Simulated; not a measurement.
Phonon calculation, with input and output: PtTe (part 1 of 2)

The run: phonon calculation of PtTe (R-3m, 4 atoms in the cell). Method and program: DFT, PBEsol, plane waves, PAW, no spin polarisation.

The structure derives from an entry of the Crystallography Open Database. It belongs to a series of runs on one base structure; here: displacement of 0.15 Å, PAW files.

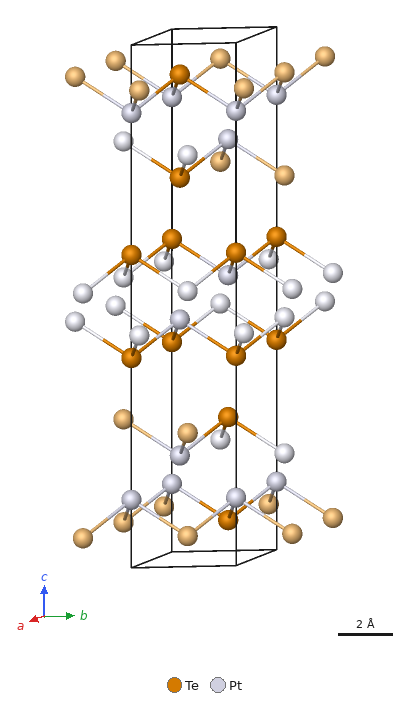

*The structure (ball-and-stick view of the cell 3 times as large as that of the calculation, set on its symmetry axes, seen slightly off an axis; neighbours outside the cell are drawn fainter). An atom can appear more than once, as a periodic image.*

## The input
```yaml
crystal:
  lattice:
    - [1.9797613772, 1.14301576406, 6.62788703231]
    - [-1.9797613772, 1.14301576406, 6.62788703231]
    - [0.0, -2.28603152812, 6.62788703231]
  atoms:
    - { symbol: Te, position: [0.598569575919, 0.598569575919, 0.598569575919] }
    - { symbol: Te, position: [0.401430424081, 0.401430424081, 0.401430424081] }
    - { symbol: Pt, position: [0.869886879191, 0.869886879191, 0.869886879191] }
    - { symbol: Pt, position: [0.130113120809, 0.130113120809, 0.130113120809] }
kpoints:
  mp_grid: { grid: [10, 10, 10] }
scf:
  occupations: { method: fermi_dirac, width: 0.08 }
hamiltonian:
  xc: pbesol
  pseudopotentials: { kind: paw }
phonons:
  supercell: [1, 1, 1]
  amplitude: 0.15
```

Machine: 1 thread of Arm Neoverse V2, 24 GiB of memory available, shared host.

Run as:
```bash
dft run input.yaml --threads 1 --pin off --max-ram 3072MiB --backend cpu --events-out ev --progress --plain --runs-dir out
```

## Log
```
Engine: dft, aarch64-unknown-linux-gnu
Pseudopotentials: kind: paw
Pseudopotential: Te, paw, valence charge 16, recommended cutoff 420 eV (normal), Te.paw
Pseudopotential: Pt, paw, valence charge 18, recommended cutoff 420 eV (normal), Pt.paw
Functional definition: PBEsol
  exchange = pbesol_x
  correlation = pbesol_c
Crystal: 4 atoms, lattice volume = 89.989 Å³
Basis set: ecut = 420 eV, 1763 PW (Γ), exchange–correlation on 96×96×96 points (8 copies of the dense FFT grid, shifted against one another)
Bands: 41, of which v1, the nominal top of the filled ones, is band 34 counted from 1 (33 counted from 0)
Symmetry: 12 space group operations
k-points: 116 of 1000
Non-local potential: Te, projectors of the file, l = 0: 2, l = 1: 2, l = 2: 2, l = 3: 2
Non-local potential: Pt, projectors of the file, l = 0: 3, l = 1: 2, l = 2: 2, l = 3: 1
PAW form: soft (Blöchl's): semilocal exchange-correlation on the pseudo side does not see the compensation charge
PAW frozen core: Te, regenerated for the run's functional, and the local potential with it (the file was generated under x = pbe(κ = 0.804, μ = 0.2195149727645171), c = pbe(β = 0.06672455060314922))
PAW frozen core: Pt, regenerated for the run's functional, and the local potential with it (the file was generated under x = pbe(κ = 0.804, μ = 0.2195149727645171), c = pbe(β = 0.06672455060314922))
PAW one-centre angular grid: Te, 590 points (default); XC on 64 Gauss nodes
PAW one-centre angular grid: Pt, 590 points (default); XC on 64 Gauss nodes
Initial density: superposition of atomic densities (neutral atoms: chi_scale 0, normalization atom), corrected by the library's trained network
Initial wavefunctions: pseudopotential atomic-orbital guess
Functional: x = pbesol(κ = 0.804, μ = 0.12345679012345678), c = pbesol(β = 0.046)
SCF iter   1: F=—  HF=-38572.040413 eV  |F-HF|=—  |Δ(HF+E_count)|=         —  Δρ=5.06e-3  dr2=2.11e-2  ethr=1.77e-3  ⟨swp⟩=6.5  Hψ=18921  notcnv=0  defer=14
preconditioner: auto → LDOS  [metal: Δε(μ)=0.015 eV  Ē_g=8.775 eV  σ=0.080 eV  W_gap=0.05  n_scr=28 (ndim 8)  ℏωp=22.1 eV  f_vac=0.019  D(μ)=1.87/eV (n_scr^D=16)  β→1.0]
SCF iter   2: F=—  HF=-38572.039873 eV  |F-HF|=—  |Δ(HF+E_count)|=   5.40e-4  Δρ=3.34e-3  dr2=1.28e-2  ethr=3.11e-5  ⟨swp⟩=2.0  Hψ=9383  notcnv=0  defer=130
SCF iter   3: F=—  HF=-38572.035807 eV  |F-HF|=—  |Δ(HF+E_count)|=   4.07e-3  Δρ=8.22e-4  dr2=8.59e-4  ethr=1.89e-5  ⟨swp⟩=2.0  Hψ=7950  notcnv=0  defer=130
SCF iter   4: F=—  HF=-38572.035590 eV  |F-HF|=—  |Δ(HF+E_count)|=   2.17e-4  Δρ=1.57e-4  dr2=2.93e-5  ethr=1.26e-6  ⟨swp⟩=2.0  Hψ=7630  notcnv=0  defer=130
SCF iter   5: F=—  HF=-38572.035578 eV  |F-HF|=—  |Δ(HF+E_count)|=   1.24e-5  Δρ=4.70e-5  dr2=2.30e-6  ethr=4.30e-8  ⟨swp⟩=2.0  Hψ=7634  notcnv=0  defer=130
SCF iter   6: F=—  HF=-38572.035617 eV  |F-HF|=—  |Δ(HF+E_count)|=   3.91e-5  Δρ=1.34e-5  dr2=9.10e-8  ethr=3.38e-9  ⟨swp⟩=2.6  Hψ=8023  notcnv=0  defer=129
SCF iter   7: F=—  HF=-38572.035617 eV  |F-HF|=—  |Δ(HF+E_count)|=   6.07e-9  Δρ=3.18e-6  dr2=5.60e-9  ethr=1.34e-10  ⟨swp⟩=2.0  Hψ=7634  notcnv=0  defer=127
SCF iter   8: F=-38572.035617 eV  HF=-38572.035617 eV  |F-HF|=9.46e-11  |Δ(HF+E_count)|=   2.70e-9  Δρ=5.49e-7  dr2=2.15e-10  ethr=1.47e-12  ⟨swp⟩=9.8  Hψ=20258  notcnv=0
SCF 1 converged in 8 iterations: F = -38572.035617 eV  dr2 = 2.15e-10
  greatest PAW one-centre occupation: 1.000 electrons in one spin orbital (limit 2), on the Pt atom at site 3 (counted from 0), in its partial waves of l = 0
Symmetry: 2 space group operations
k-points: 282 of 1000 (time reversal used)
Initial density: handed on by an earlier stage of this run
Initial wavefunctions: those handed on with the density
iter 1 solved again at ethr=8.84e-5 eV; its pass at ethr=3.10e-3 eV (dr2=6.01e-2 eV) is discarded
SCF iter   1: F=—  HF=-38571.922086 eV  |F-HF|=—  |Δ(HF+E_count)|=         —  Δρ=1.61e-2  dr2=5.78e-2  ethr=8.84e-5  ⟨swp⟩=1.1  Hψ=63791  notcnv=0  defer=224
preconditioner: auto → LDOS  [metal: Δε(μ)=0.008 eV  Ē_g=8.748 eV  σ=0.080 eV  W_gap=0.02  n_scr=28 (ndim 8)  ℏωp=22.1 eV  f_vac=0.015  D(μ)=1.91/eV (n_scr^D=16)  β→1.0]
SCF iter   2: F=—  HF=-38571.916037 eV  |F-HF|=—  |Δ(HF+E_count)|=   6.05e-3  Δρ=3.71e-3  dr2=2.05e-2  ethr=8.50e-5  ⟨swp⟩=2.0  Hψ=21525  notcnv=0  defer=224
SCF iter   3: F=—  HF=-38571.910097 eV  |F-HF|=—  |Δ(HF+E_count)|=   5.94e-3  Δρ=1.36e-3  dr2=2.60e-3  ethr=3.01e-5  ⟨swp⟩=2.0  Hψ=20786  notcnv=0  defer=224
SCF iter   4: F=—  HF=-38571.909302 eV  |F-HF|=—  |Δ(HF+E_count)|=   7.95e-4  Δρ=2.79e-4  dr2=8.66e-5  ethr=3.83e-6  ⟨swp⟩=2.0  Hψ=15553  notcnv=0  defer=224
SCF iter   5: F=—  HF=-38571.909281 eV  |F-HF|=—  |Δ(HF+E_count)|=   2.13e-5  Δρ=6.03e-5  dr2=3.04e-6  ethr=1.27e-7  ⟨swp⟩=2.0  Hψ=19117  notcnv=0  defer=224
SCF iter   6: F=—  HF=-38571.909325 eV  |F-HF|=—  |Δ(HF+E_count)|=   4.39e-5  Δρ=1.28e-5  dr2=1.21e-7  ethr=4.47e-9  ⟨swp⟩=2.0  Hψ=18852  notcnv=0  defer=261
SCF iter   7: F=—  HF=-38571.909325 eV  |F-HF|=—  |Δ(HF+E_count)|=   1.16e-8  Δρ=4.07e-6  dr2=1.17e-8  ethr=1.77e-10  ⟨swp⟩=2.0  Hψ=17363  notcnv=0  defer=261
SCF iter   8: F=—  HF=-38571.909325 eV  |F-HF|=—  |Δ(HF+E_count)|=   2.97e-9  Δρ=1.07e-6  dr2=8.01e-10  ethr=1.72e-11  ⟨swp⟩=2.0  Hψ=17233  notcnv=0  defer=261
SCF iter   9: F=-38571.909325 eV  HF=-38571.909325 eV  |F-HF|=7.28e-12  |Δ(HF+E_count)|=  2.26e-10  Δρ=2.39e-7  dr2=3.62e-11  ethr=1.00e-12  ⟨swp⟩=5.0  Hψ=40856  notcnv=0
SCF 2 converged in 9 iterations: F = -38571.909325 eV  dr2 = 3.62e-11
  greatest PAW one-centre occupation: 1.000 electrons in one spin orbital (limit 2), on the Pt atom at site 2 (counted from 0), in its partial waves of l = 0
iter 1 solved again at ethr=4.16e-5 eV; its pass at ethr=3.10e-3 eV (dr2=2.83e-2 eV) is discarded
SCF iter   1: F=—  HF=-38571.904359 eV  |F-HF|=—  |Δ(HF+E_count)|=         —  Δρ=1.48e-2  dr2=2.86e-2  ethr=4.16e-5  ⟨swp⟩=1.9  Hψ=57738  notcnv=0  defer=288
preconditioner: auto → LDOS  [metal: Δε(μ)=0.016 eV  Ē_g=8.816 eV  σ=0.080 eV  W_gap=0.05  n_scr=28 (ndim 8)  ℏωp=22.1 eV  f_vac=0.013  D(μ)=1.85/eV (n_scr^D=10)  β→1.0]
SCF iter   2: F=—  HF=-38571.902040 eV  |F-HF|=—  |Δ(HF+E_count)|=   2.32e-3  Δρ=2.01e-3  dr2=2.08e-3  ethr=4.16e-5  ⟨swp⟩=2.1  Hψ=20552  notcnv=0  defer=288
SCF iter   3: F=—  HF=-38571.901516 eV  |F-HF|=—  |Δ(HF+E_count)|=   5.24e-4  Δρ=8.12e-4  dr2=6.41e-4  ethr=3.06e-6  ⟨swp⟩=2.0  Hψ=20870  notcnv=0  defer=288
SCF iter   4: F=—  HF=-38571.901334 eV  |F-HF|=—  |Δ(HF+E_count)|=   1.82e-4  Δρ=1.53e-4  dr2=1.58e-5  ethr=9.43e-7  ⟨swp⟩=2.6  Hψ=19758  notcnv=0  defer=288
SCF iter   5: F=—  HF=-38571.901325 eV  |F-HF|=—  |Δ(HF+E_count)|=   8.83e-6  Δρ=2.83e-5  dr2=5.80e-7  ethr=2.33e-8  ⟨swp⟩=2.0  Hψ=20314  notcnv=0  defer=288
SCF iter   6: F=—  HF=-38571.901370 eV  |F-HF|=—  |Δ(HF+E_count)|=   4.54e-5  Δρ=6.65e-6  dr2=2.51e-8  ethr=8.53e-10  ⟨swp⟩=3.0  Hψ=21533  notcnv=0  defer=288
SCF iter   7: F=—  HF=-38571.901370 eV  |F-HF|=—  |Δ(HF+E_count)|=  7.28e-11  Δρ=1.67e-6  dr2=2.31e-9  ethr=3.69e-11  ⟨swp⟩=2.0  Hψ=15282  notcnv=0  defer=288
SCF iter   8: F=—  HF=-38571.901370 eV  |F-HF|=—  |Δ(HF+E_count)|=  1.46e-10  Δρ=4.14e-7  dr2=1.27e-10  ethr=3.40e-12  ⟨swp⟩=2.0  Hψ=15567  notcnv=0  defer=288
SCF iter   9: F=-38571.901370 eV  HF=-38571.901370 eV  |F-HF|=7.28e-12  |Δ(HF+E_count)|=  1.46e-11  Δρ=1.02e-7  dr2=5.45e-12  ethr=1.00e-12  ⟨swp⟩=4.9  Hψ=38167  notcnv=0
SCF 3 converged in 9 iterations: F = -38571.901370 eV  dr2 = 5.45e-12
iter 1 solved again at ethr=1.58e-5 eV; its pass at ethr=3.10e-3 eV (dr2=1.07e-2 eV) is discarded
SCF iter   1: F=—  HF=-38571.943163 eV  |F-HF|=—  |Δ(HF+E_count)|=         —  Δρ=4.65e-3  dr2=1.08e-2  ethr=1.58e-5  ⟨swp⟩=2.0  Hψ=61748  notcnv=0  defer=257
preconditioner: auto → LDOS  [metal: Δε(μ)=0.004 eV  Ē_g=8.876 eV  σ=0.080 eV  W_gap=0.01  n_scr=28 (ndim 8)  ℏωp=22.1 eV  f_vac=0.018  D(μ)=1.83/eV (n_scr^D=10)  β→1.0]
SCF iter   2: F=—  HF=-38571.942933 eV  |F-HF|=—  |Δ(HF+E_count)|=   2.30e-4  Δρ=1.80e-3  dr2=4.41e-3  ethr=1.58e-5  ⟨swp⟩=2.0  Hψ=20301  notcnv=0  defer=257
SCF iter   3: F=—  HF=-38571.941424 eV  |F-HF|=—  |Δ(HF+E_count)|=   1.51e-3  Δρ=5.95e-4  dr2=4.07e-4  ethr=6.48e-6  ⟨swp⟩=2.0  Hψ=20299  notcnv=0  defer=257
SCF iter   4: F=—  HF=-38571.941294 eV  |F-HF|=—  |Δ(HF+E_count)|=   1.30e-4  Δρ=1.01e-4  dr2=9.65e-6  ethr=5.98e-7  ⟨swp⟩=2.0  Hψ=18604  notcnv=0  defer=257
SCF iter   5: F=—  HF=-38571.941288 eV  |F-HF|=—  |Δ(HF+E_count)|=   5.34e-6  Δρ=2.35e-5  dr2=5.49e-7  ethr=1.42e-8  ⟨swp⟩=2.1  Hψ=20308  notcnv=0  defer=257
SCF iter   6: F=—  HF=-38571.941328 eV  |F-HF|=—  |Δ(HF+E_count)|=   4.00e-5  Δρ=7.13e-6  dr2=5.03e-8  ethr=8.07e-10  ⟨swp⟩=2.0  Hψ=18660  notcnv=0  defer=257
SCF iter   7: F=—  HF=-38571.941328 eV  |F-HF|=—  |Δ(HF+E_count)|=   3.52e-9  Δρ=1.86e-6  dr2=2.92e-9  ethr=7.40e-11  ⟨swp⟩=2.0  Hψ=18049  notcnv=0  defer=257
SCF iter   8: F=—  HF=-38571.941328 eV  |F-HF|=—  |Δ(HF+E_count)|=  2.84e-10  Δρ=5.31e-7  dr2=1.75e-10  ethr=4.30e-12  ⟨swp⟩=2.0  Hψ=18608  notcnv=0  defer=257
SCF iter   9: F=-38571.941328 eV  HF=-38571.941328 eV  |F-HF|=7.28e-12  |Δ(HF+E_count)|=  7.28e-11  Δρ=1.39e-7  dr2=1.22e-11  ethr=1.00e-12  ⟨swp⟩=5.0  Hψ=39214  notcnv=0
SCF 4 converged in 9 iterations: F = -38571.941328 eV  dr2 = 1.22e-11
iter 1 solved again at ethr=2.08e-6 eV; its pass at ethr=3.10e-3 eV (dr2=1.42e-3 eV) is discarded
SCF iter   1: F=—  HF=-38571.957493 eV  |F-HF|=—  |Δ(HF+E_count)|=         —  Δρ=2.18e-3  dr2=1.43e-3  ethr=2.08e-6  ⟨swp⟩=2.0  Hψ=63550  notcnv=0  defer=264
preconditioner: auto → LDOS  [metal: Δε(μ)=0.006 eV  Ē_g=8.692 eV  σ=0.080 eV  W_gap=0.02  n_scr=28 (ndim 8)  ℏωp=22.1 eV  f_vac=0.010  D(μ)=2.00/eV (n_scr^D=16)  β→1.0]
SCF iter   2: F=—  HF=-38571.957729 eV  |F-HF|=—  |Δ(HF+E_count)|=   2.36e-4  Δρ=5.24e-4  dr2=2.31e-4  ethr=2.08e-6  ⟨swp⟩=2.0  Hψ=17198  notcnv=0  defer=264
SCF iter   3: F=—  HF=-38571.957682 eV  |F-HF|=—  |Δ(HF+E_count)|=   4.65e-5  Δρ=2.62e-4  dr2=7.99e-5  ethr=3.40e-7  ⟨swp⟩=2.0  Hψ=20321  notcnv=0  defer=264
SCF iter   4: F=—  HF=-38571.957660 eV  |F-HF|=—  |Δ(HF+E_count)|=   2.23e-5  Δρ=7.55e-5  dr2=5.56e-6  ethr=1.17e-7  ⟨swp⟩=2.0  Hψ=17135  notcnv=0  defer=264
SCF iter   5: F=—  HF=-38571.957694 eV  |F-HF|=—  |Δ(HF+E_count)|=   3.40e-5  Δρ=1.63e-5  dr2=2.80e-7  ethr=8.18e-9  ⟨swp⟩=2.0  Hψ=17079  notcnv=0  defer=264
SCF iter   6: F=—  HF=-38571.957694 eV  |F-HF|=—  |Δ(HF+E_count)|=   7.07e-8  Δρ=2.85e-6  dr2=7.66e-9  ethr=4.11e-10  ⟨swp⟩=2.0  Hψ=18065  notcnv=0  defer=264
SCF iter   7: F=—  HF=-38571.957694 eV  |F-HF|=—  |Δ(HF+E_count)|=  7.42e-10  Δρ=6.55e-7  dr2=5.32e-10  ethr=1.13e-11  ⟨swp⟩=2.0  Hψ=17395  notcnv=0  defer=264
SCF iter   8: F=-38571.957694 eV  HF=-38571.957694 eV  |F-HF|=2.18e-11  |Δ(HF+E_count)|=  2.91e-11  Δρ=1.92e-7  dr2=2.84e-11  ethr=1.00e-12  ⟨swp⟩=5.0  Hψ=42486  notcnv=0
SCF 5 converged in 8 iterations: F = -38571.957694 eV  dr2 = 2.84e-11
the harmonic batch is solved at displacements of 0.009375 Å and a dr2 threshold of 8.8e-10 eV too, to whose constants those of the typed 0.15 Å and 1.0e-9 eV are held (scf.occupations.method, Limitations)
```

Timing: the PBEsol phonon run behind this took 11 min (wall time) on one thread of Arm Neoverse V2. The machine was shared, so the time is rough. The program was a development build.
